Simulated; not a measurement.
**Run report: Zr3N, geometry relaxation (part 1 of 2)**

- system: Zr3N (P6₃22, 8 atoms in the cell)
- method: DFT r2SCAN, scalar-relativistic, plane waves, PAW, no spin polarisation

The structure was made by swapping elements on the sites of another compound; it need not be a known phase. It belongs to a series of runs on one base structure; here: O -> N on all its sites, cell and atoms relaxed. Figures and captions count atoms from 1; the log counts them from 0 in places.

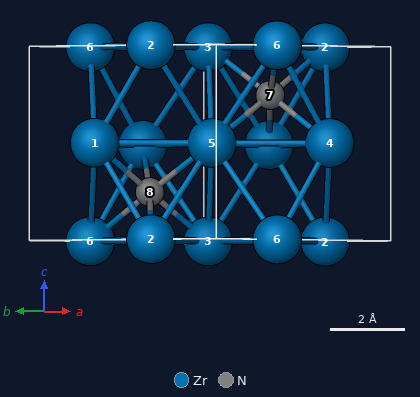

Fig. 1: The starting structure (ball-and-stick view of the cell of the calculation, seen at an oblique angle; atoms are numbered from 1 in the order of the input). An atom can appear more than once, as a periodic image.

Input:
```yaml
crystal:
  lattice:
    - [5.6698419213, 0.0, 0.0]
    - [-2.8349209607, 4.9102271393, 0.0]
    - [0.0, 0.0, 5.270490232]
  atoms:
    - { symbol: Zr, position: [0.0, 0.6504066627, 0.5] }
    - { symbol: Zr, position: [0.0, 0.3495933373, 0.0] }
    - { symbol: Zr, position: [0.6504066627, 0.6504066627, 0.0] }
    - { symbol: Zr, position: [0.6504066627, 0.0, 0.5] }
    - { symbol: Zr, position: [0.3495933373, 0.3495933373, 0.5] }
    - { symbol: Zr, position: [0.3495933373, 0.0, 0.0] }
    - { symbol: "N", position: [0.6666666667, 0.3333333333, 0.75] }
    - { symbol: "N", position: [0.3333333333, 0.6666666667, 0.25] }
basis:
  ecutwfc: 500
kpoints:
  mp_grid: { grid: [6, 6, 8] }
hamiltonian:
  xc: r2scan
scf:
  occupations: { method: gaussian, width: 0.1 }
output:
  forces: true
  stress: true
  eigenvalues: true
relax:
  adjacent_minimum: "off"
  f_tol: 0.01
  max_steps: 60
  cell: { stress_tol: 0.1 }
```

Command:
```bash
dft run input.yaml --threads 2 --pin off --max-ram 5120MiB --backend cpu --events-out ev --progress --plain --runs-dir out
```

What the program printed:
```
Engine: dft, aarch64-unknown-linux-gnu
Pseudopotentials: kind: paw
Pseudopotential: Zr, paw, valence charge 12, recommended cutoff 500 eV (meta_gga), Zr.paw
Pseudopotential: N, paw, valence charge 5, recommended cutoff 500 eV (meta_gga), N.paw
Functional definition: r2SCAN
  parameter k0 = 0.174
  parameter k1 = 0.065
  parameter a1 = 4.9479
  exchange = r2scan_x(k0 = k0, k1 = k1, a1 = a1)
  correlation = r2scan_c
Crystal: 8 atoms, lattice volume = 146.732 Å³
Basis set: ecut = 500 eV, 3721 PW (Γ), exchange–correlation on 180×180×160 points (64 copies of the dense FFT grid, shifted against one another)
Bands: 50, of which v1, the nominal top of the filled ones, is band 41 counted from 1 (40 counted from 0)
Symmetry: 12 space group operations
Space group: P6322 (ITA 182), of the structure as read, at distance tolerance 5.3e-5 Å
k-points: 35 of 288 (time reversal used)
Non-local potential: Zr, projectors of the file, l = 0: 3, l = 1: 2, l = 2: 2, l = 3: 2
Non-local potential: N, projectors of the file, l = 0: 2, l = 1: 2, l = 2: 1
PAW form: soft (Blöchl's): semilocal exchange-correlation on the pseudo side does not see the compensation charge
PAW frozen core: Zr, regenerated for the run's functional (the file was generated under x = pbe(κ = 0.804, μ = 0.2195149727645171), c = pbe(β = 0.06672455060314922))
PAW frozen core: N, regenerated for the run's functional (the file was generated under x = pbe(κ = 0.804, μ = 0.2195149727645171), c = pbe(β = 0.06672455060314922))
PAW one-centre angular grid: Zr, 590 points (default); XC on 160 Gauss nodes
PAW one-centre angular grid: N, 302 points (default); XC on 160 Gauss nodes
Initial density: superposition of atomic densities (neutral atoms: chi_scale 0, normalization atom), corrected by the library's trained network
Initial wavefunctions: pseudopotential atomic-orbital guess
Functional: x = r2scan, c = r2scan; τ floored in thin density (d = 2e-4 eV/Å³)
SCF iter   1: F=—  HF=-25947.952287 eV  |F-HF|=—  |Δ(HF+E_count)|=         —  Δρ=1.51e-2  dr2=4.44e-1  dr2_τ=3.17e-1  ethr=1.77e-3  ⟨swp⟩=5.9  Hψ=6876  notcnv=0
preconditioner: auto → Kerker (q_TF=auto, 2.476 Å⁻¹)  [metal: Δε(μ)=0.045 eV  Ē_g=6.020 eV  σ=0.100 eV  W_gap=0.24  n_scr=28 (ndim 8)  ℏωp=17.9 eV  f_vac=0.000  D(μ)=2.98/eV (n_scr^D=20)]
SCF iter   2: F=—  HF=-25948.156808 eV  |F-HF|=—  |Δ(HF+E_count)|=   2.05e-1  Δρ=7.28e-3  dr2=7.37e-2  dr2_τ=8.33e-3  ethr=5.42e-4  ⟨swp⟩=2.0  Hψ=2841  notcnv=0  defer=99
SCF iter   3: F=—  HF=-25948.158429 eV  |F-HF|=—  |Δ(HF+E_count)|=   1.62e-3  Δρ=2.87e-3  dr2=7.87e-3  dr2_τ=6.22e-4  ethr=8.98e-5  ⟨swp⟩=2.2  Hψ=2383  notcnv=0  defer=99
SCF iter   4: F=—  HF=-25948.161562 eV  |F-HF|=—  |Δ(HF+E_count)|=   3.13e-3  Δρ=7.36e-4  dr2=7.74e-4  dr2_τ=3.49e-5  ethr=9.59e-6  ⟨swp⟩=3.0  Hψ=3163  notcnv=0  defer=99
SCF iter   5: F=—  HF=-25948.161882 eV  |F-HF|=—  |Δ(HF+E_count)|=   3.20e-4  Δρ=2.83e-4  dr2=1.81e-4  dr2_τ=9.39e-6  ethr=9.44e-7  ⟨swp⟩=3.0  Hψ=3334  notcnv=0  defer=99
SCF iter   6: F=—  HF=-25948.161845 eV  |F-HF|=—  |Δ(HF+E_count)|=   3.73e-5  Δρ=5.11e-5  dr2=6.07e-6  dr2_τ=2.00e-7  ethr=2.21e-7  ⟨swp⟩=2.0  Hψ=2166  notcnv=0  defer=99
SCF iter   7: F=—  HF=-25948.161899 eV  |F-HF|=—  |Δ(HF+E_count)|=   5.41e-5  Δρ=1.25e-5  dr2=3.16e-7  dr2_τ=8.10e-9  ethr=7.41e-9  ⟨swp⟩=2.0  Hψ=2321  notcnv=0  defer=99
SCF iter   8: F=-25948.161899 eV  HF=-25948.161899 eV  |F-HF|=2.40e-9  |Δ(HF+E_count)|=   5.36e-8  Δρ=2.20e-6  dr2=1.44e-8  dr2_τ=4.93e-10  ethr=1.22e-10  ⟨swp⟩=10.3  Hψ=7323  notcnv=0
SCF 1 converged in 8 iterations: F = -25948.161899 eV  dr2 = 1.44e-8
  greatest PAW one-centre occupation: 0.989 electrons in one spin orbital (limit 2), on the Zr atom at site 5 (counted from 0), in its partial waves of l = 1
relax step   1: F+E_penalty+E_count = -25948.16189895 eV  Δ(F+E_penalty+E_count) = +0.000e0 eV  max|allowed force component| = 1.488e-2 eV/Å  Δτ_max = 0.0000 Å  P = -0.197 GPa  Ω = 146.732 Å³  (8 SCF iters, dr2 threshold 1.00e-7 eV, accepted)
Crystal: 8 atoms, lattice volume = 145.269 Å³
Basis set: ecut = 500 eV, 3673 PW (Γ), exchange–correlation on 180×180×160 points (64 copies of the dense FFT grid, shifted against one another)
Initial density: handed on by an earlier stage of this run
Initial wavefunctions: those handed on with the density
iter 1 solved again at ethr=1.07e-5 eV; its pass at ethr=3.10e-3 eV (dr2=8.78e-3 eV) is discarded
SCF iter   1: F=—  HF=-25948.086885 eV  |F-HF|=—  |Δ(HF+E_count)|=         —  Δρ=1.58e-3  dr2=9.18e-3  dr2_τ=9.72e-2  ethr=1.07e-5  ⟨swp⟩=1.1  Hψ=7924  notcnv=0
preconditioner: auto → Kerker (q_TF=auto, 2.480 Å⁻¹)  [metal: Δε(μ)=0.005 eV  Ē_g=5.858 eV  σ=0.100 eV  W_gap=0.03  n_scr=28 (ndim 8)  ℏωp=18.0 eV  f_vac=0.000  D(μ)=3.16/eV (n_scr^D=20)]
SCF iter   2: F=—  HF=-25948.152633 eV  |F-HF|=—  |Δ(HF+E_count)|=   6.57e-2  Δρ=8.95e-4  dr2=2.79e-3  dr2_τ=5.01e-5  ethr=1.07e-5  ⟨swp⟩=2.0  Hψ=3186  notcnv=0
SCF iter   3: F=—  HF=-25948.152169 eV  |F-HF|=—  |Δ(HF+E_count)|=   4.64e-4  Δρ=3.28e-4  dr2=4.72e-4  dr2_τ=3.30e-5  ethr=3.40e-6  ⟨swp⟩=2.0  Hψ=2067  notcnv=0
SCF iter   4: F=—  HF=-25948.152091 eV  |F-HF|=—  |Δ(HF+E_count)|=   7.78e-5  Δρ=1.66e-4  dr2=4.08e-5  dr2_τ=3.28e-6  ethr=5.75e-7  ⟨swp⟩=2.0  Hψ=2271  notcnv=0
SCF iter   5: F=—  HF=-25948.152138 eV  |F-HF|=—  |Δ(HF+E_count)|=   4.73e-5  Δρ=8.57e-5  dr2=8.86e-6  dr2_τ=1.02e-6  ethr=4.98e-8  ⟨swp⟩=2.0  Hψ=2042  notcnv=0
SCF iter   6: F=—  HF=-25948.152141 eV  |F-HF|=—  |Δ(HF+E_count)|=   2.63e-6  Δρ=2.13e-5  dr2=4.53e-7  dr2_τ=5.32e-8  ethr=1.08e-8  ⟨swp⟩=2.0  Hψ=2274  notcnv=0
SCF iter   7: F=-25948.152141 eV  HF=-25948.152141 eV  |F-HF|=7.31e-10  |Δ(HF+E_count)|=   4.32e-7  Δρ=6.75e-6  dr2=8.47e-8  dr2_τ=3.25e-9  ethr=1.55e-10  ⟨swp⟩=5.5  Hψ=7099  notcnv=0
SCF 2 converged in 7 iterations: F = -25948.152141 eV  dr2 = 8.47e-8
  greatest PAW one-centre occupation: 0.989 electrons in one spin orbital (limit 2), on the Zr atom at site 4 (counted from 0), in its partial waves of l = 1
relax step   2: F+E_penalty+E_count = -25948.15214110 eV  Δ(F+E_penalty+E_count) = +9.758e-3 eV  max|allowed force component| = 1.743e-1 eV/Å  Δτ_max = 0.0160 Å  P = +0.827 GPa  Ω = 145.269 Å³  energy of the carried Pulay correction = +8.624e-4 eV  (7 SCF iters, dr2 threshold 1.27e-7 eV, rejected (line search))
Crystal: 8 atoms, lattice volume = 146.531 Å³
iter 1 solved again at ethr=1.17e-5 eV; its pass at ethr=3.10e-3 eV (dr2=9.55e-3 eV) is discarded
SCF iter   1: F=—  HF=-25948.112823 eV  |F-HF|=—  |Δ(HF+E_count)|=         —  Δρ=1.47e-3  dr2=8.39e-3  dr2_τ=7.76e-2  ethr=1.17e-5  ⟨swp⟩=2.0  Hψ=7294  notcnv=0
preconditioner: auto → Kerker (q_TF=auto, 2.477 Å⁻¹)  [metal: Δε(μ)=0.039 eV  Ē_g=5.870 eV  σ=0.100 eV  W_gap=0.22  n_scr=28 (ndim 8)  ℏωp=17.9 eV  f_vac=0.000  D(μ)=2.83/eV (n_scr^D=20)]
SCF iter   2: F=—  HF=-25948.162584 eV  |F-HF|=—  |Δ(HF+E_count)|=   4.98e-2  Δρ=7.74e-4  dr2=2.08e-3  dr2_τ=4.35e-5  ethr=1.02e-5  ⟨swp⟩=2.0  Hψ=3185  notcnv=0
SCF iter   3: F=—  HF=-25948.162284 eV  |F-HF|=—  |Δ(HF+E_count)|=   3.01e-4  Δρ=2.91e-4  dr2=4.47e-4  dr2_τ=1.71e-5  ethr=2.54e-6  ⟨swp⟩=2.0  Hψ=2043  notcnv=0
SCF iter   4: F=—  HF=-25948.162197 eV  |F-HF|=—  |Δ(HF+E_count)|=   8.67e-5  Δρ=1.30e-4  dr2=3.44e-5  dr2_τ=1.83e-6  ethr=5.45e-7  ⟨swp⟩=2.0  Hψ=2253  notcnv=0
SCF iter   5: F=—  HF=-25948.162193 eV  |F-HF|=—  |Δ(HF+E_count)|=   4.10e-6  Δρ=6.65e-5  dr2=5.87e-6  dr2_τ=6.09e-7  ethr=4.19e-8  ⟨swp⟩=2.0  Hψ=2086  notcnv=0
SCF iter   6: F=—  HF=-25948.162242 eV  |F-HF|=—  |Δ(HF+E_count)|=   4.97e-5  Δρ=1.55e-5  dr2=3.75e-7  dr2_τ=2.55e-8  ethr=7.16e-9  ⟨swp⟩=2.0  Hψ=2322  notcnv=0
SCF iter   7: F=—  HF=-25948.162243 eV  |F-HF|=—  |Δ(HF+E_count)|=   1.82e-7  Δρ=5.44e-6  dr2=7.38e-8  dr2_τ=1.91e-9  ethr=4.57e-10  ⟨swp⟩=3.0  Hψ=3046  notcnv=0
SCF iter   8: F=—  HF=-25948.162243 eV  |F-HF|=—  |Δ(HF+E_count)|=   7.84e-9  Δρ=1.71e-6  dr2=5.65e-9  dr2_τ=2.09e-10  ethr=9.00e-11  ⟨swp⟩=2.0  Hψ=2085  notcnv=0
SCF iter   9: F=—  HF=-25948.162243 eV  |F-HF|=—  |Δ(HF+E_count)|=  8.29e-10  Δρ=5.24e-7  dr2=6.15e-10  dr2_τ=2.44e-11  ethr=6.89e-12  ⟨swp⟩=2.0  Hψ=2040  notcnv=0
SCF iter  10: F=-25948.162243 eV  HF=-25948.162243 eV  |F-HF|=3.64e-12  |Δ(HF+E_count)|=  5.46e-11  Δρ=8.47e-8  dr2=1.11e-11  dr2_τ=9.87e-13  ethr=1.00e-12  ⟨swp⟩=4.1  Hψ=6230  notcnv=0
SCF 3 converged in 10 iterations: F = -25948.162243 eV  dr2 = 1.11e-11
  greatest PAW one-centre occupation: 0.989 electrons in one spin orbital (limit 2), on the Zr atom at site 1 (counted from 0), in its partial waves of l = 1
relax step   3: F+E_penalty+E_count = -25948.16224261 eV  Δ(F+E_penalty+E_count) = -3.437e-4 eV  max|allowed force component| = 3.974e-3 eV/Å  Δτ_max = 0.0018 Å  P = -0.048 GPa  Ω = 146.531 Å³  energy of the carried Pulay correction = +1.175e-4 eV  (10 SCF iters, accepted)
Initial wavefunctions: pseudopotential atomic-orbital guess (no wavefunctions were taken with the density)
iter 1 solved again at ethr=5.26e-7 eV; its pass at ethr=3.10e-3 eV (dr2=4.32e-4 eV) is discarded
SCF iter   1: F=—  HF=-25948.162070 eV  |F-HF|=—  |Δ(HF+E_count)|=         —  Δρ=5.12e-6  dr2=4.27e-9  dr2_τ=3.43e-8  ethr=5.26e-7  ⟨swp⟩=3.0  Hψ=11582  notcnv=0
eigensolver tolerance schedule: the retry pair's looser diagonalisation over-reported the residual by 100975.95 of it (diagonalisation noise at an unbounded share of the residual, at the tolerance the schedule requests for it); recorded, not acted on — ethr = c·dr2/N_el stays at c = 1.0e-1
preconditioner: auto → Kerker (q_TF=auto, 2.477 Å⁻¹)  [metal: Δε(μ)=0.037 eV  Ē_g=5.861 eV  σ=0.100 eV  W_gap=0.20  n_scr=28 (ndim 8)  ℏωp=17.9 eV  f_vac=0.000  D(μ)=2.85/eV (n_scr^D=20)]
SCF iter   2: F=—  HF=-25948.162120 eV  |F-HF|=—  |Δ(HF+E_count)|=   5.02e-5  Δρ=2.41e-6  dr2=9.78e-10  dr2_τ=1.62e-9  ethr=5.21e-12  ⟨swp⟩=3.6  Hψ=4732  notcnv=0
SCF iter   3: F=-25948.162120 eV  HF=-25948.162120 eV  |F-HF|=7.28e-12  |Δ(HF+E_count)|=   1.75e-9  Δρ=6.32e-7  dr2=1.64e-10  dr2_τ=1.08e-10  ethr=1.00e-12  ⟨swp⟩=7.8  Hψ=7053  notcnv=0
SCF 4 converged in 3 iterations: F = -25948.162120 eV  dr2 = 1.64e-10
relax step   4: F+E_penalty+E_count = -25948.16211990 eV  Δ(F+E_penalty+E_count) = +1.227e-4 eV  max|allowed force component| = 3.978e-3 eV/Å  Δτ_max = 0.0000 Å  P = -0.048 GPa  Ω = 146.531 Å³  stress off target by 5.42e-2 GPa  SCF on the basis re-selected at this cell (its energy is not comparable with the rows above)  (3 SCF iters)
```

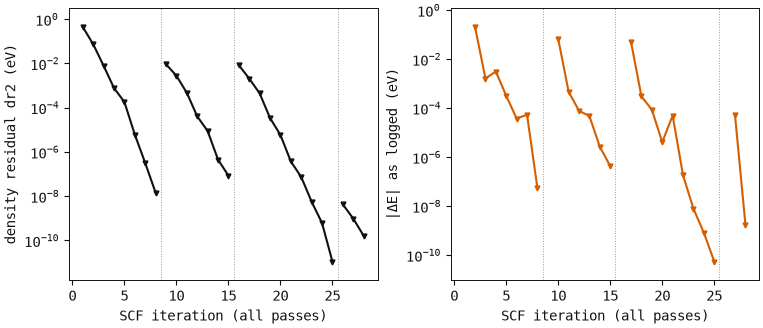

Fig. 2: Convergence of the self-consistent field: density residual dr2 and size of the energy change against the SCF iteration. The dotted lines part the SCF passes of the relaxation: geometry steps, rejected trials and re-solves on a re-selected basis. The passes take 8, 7, 10 and 3 iterations.

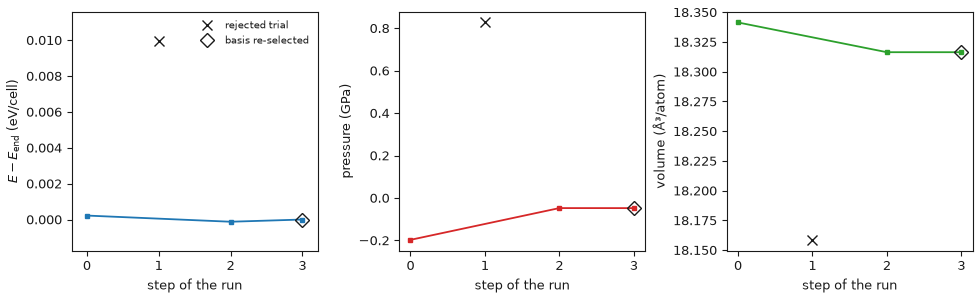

Fig. 3: Progress of the relaxation, step by step (the first geometry is step 0 here and step 1 in the log). The atoms keep their places relative to the cell (all moves are under 0.005 Å). After 2 geometry steps the energy has fallen by 0.3 meV per cell of the calculation. Largest force component: 0.015 eV/Å at the start, 0.004 eV/Å at the end. The pressure goes from −0.20 to −0.05 GPa. The line search rejected the trial step at point 1 (counted from 0) and went back. A last SCF at the same geometry on a re-selected plane-wave basis shifts the energy by +0.1 meV per cell of the calculation.

Cost: the r2SCAN cell relaxation behind this (8 atoms in its input) took 79 s of wall time on 2 threads of Arm Neoverse V2, with a peak memory of 0.81 GiB. The host was shared with other jobs. The program was a development build.
